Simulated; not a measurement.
System: a slab cut from Au (slab content Au₁₀), space group Cmcm (No. 63).

Starting cell:
```
CELL_PARAMETERS angstrom
1.43270 -2.57040 0.00000
1.43270 2.57040 0.00000
0.00000 0.00000 4.89210
ATOMIC_POSITIONS crystal
Au 0.66400 0.33600 0.25000
Au 0.33600 0.66400 0.75000
```

Input of one of the runs behind the figure:
```
crystal:
  lattice:
    - [2.9427059908, 0.0, 0.0]
    - [0.0, 4.8921328929, 0.0]
    - [0.0, 0.0, 26.6936741485]
  atoms:
    - { symbol: Au, position: [0.0131356247, 0.75, 0.2809654437] }
    - { symbol: Au, position: [0.0387008685, 0.25, 0.3439831802] }
    - { symbol: Au, position: [0.5390538713, 0.75, 0.3747282877] }
    - { symbol: Au, position: [0.5646191151, 0.25, 0.4377460242] }
    - { symbol: Au, position: [0.0649721179, 0.75, 0.4684911317] }
    - { symbol: Au, position: [0.0905373617, 0.25, 0.5315088683] }
    - { symbol: Au, position: [0.5908903645, 0.75, 0.5622539758] }
    - { symbol: Au, position: [0.6164556083, 0.25, 0.6252717123] }
    - { symbol: Au, position: [0.1168086111, 0.75, 0.6560168198] }
    - { symbol: Au, position: [0.1423738549, 0.25, 0.7190345563] }
basis:
  ecutwfc: 420
kpoints:
  mp_grid: { grid: [12, 7, 1] }
hamiltonian:
  xc: pbe
scf:
  occupations: { method: gaussian, width: 0.1 }
output:
  forces: true
  eigenvalues: true
relax:
  adjacent_minimum: "off"
  f_tol: 0.02
  max_steps: 60
efield:
  axis: 3
  dipole_correction: true
  ramp_width: 0.04
```

Launched with:
```bash
dft run input.yaml --threads 2 --pin off --max-ram 5120MiB --backend cpu --events-out ev --progress --plain --runs-dir out
```

How it was computed, with an electronic-structure code: spacing and rumpling of the atomic planes of a slab cut from the relaxed bulk cell along the Miller plane (conventional indices), bottom to top, after all atoms relax, plane waves with PAW datasets, Γ-centred k mesh. Level: PBE, no spin polarisation.

```csv
setting,value
space group in which the indices count,63
Miller index h,1
Miller index k,1
Miller index l,0
top plane,Au
bottom plane,Au
planes,10
surface cell,"(1, 1)"
slab thickness as cut,11.69 Å
vacuum,15 Å
surface area,14.4 Å²
surface a,2.943 Å
surface b,4.892 Å
surface angle,90 °
slab atoms,10
wave cutoff,420 eV
k mesh,12×7×1
occupations,Gaussian
smearing width,0.1 eV
boundary,dipole corrected
```

Describe the result: the spacing change of each pair of planes. The cases: 1–2; 2–3; 3–4; 4–5; 5–6; 6–7; 7–8; 8–9; 9–10.

The least value, −0.245 Å, is that of 1–2 and 9–10, and the largest, 0.159 Å, that of 2–3 and 8–9.

```tsv
pair of planes	spacing change (Å)	spacing to next (Å)
1–2	-0.245	1.438
2–3	0.159	0.980
3–4	-0.080	1.602
4–5	0.064	0.885
5–6	-0.050	1.633
6–7	0.064	0.885
7–8	-0.080	1.602
8–9	0.159	0.980
9–10	-0.245	1.438
```

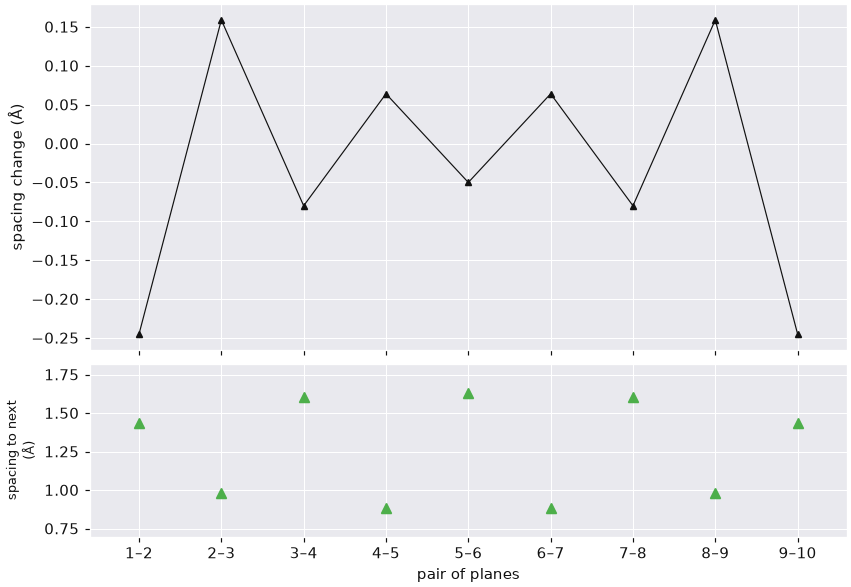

Limits of the calculation: k mesh lowers the symmetry; xc potential rough in thin density.

Wall-clock times, where recorded: PBE single point (2 runs, 2 to 10 atoms), 16 s to 2.1 min each; PBE relaxation (10 atoms), 7 min. They ran on 2 threads of Intel Xeon at 2.5 GHz (Skylake/Cascade Lake). Each time covers all that its run computed. The hosts were shared with other jobs. The program was a development build.
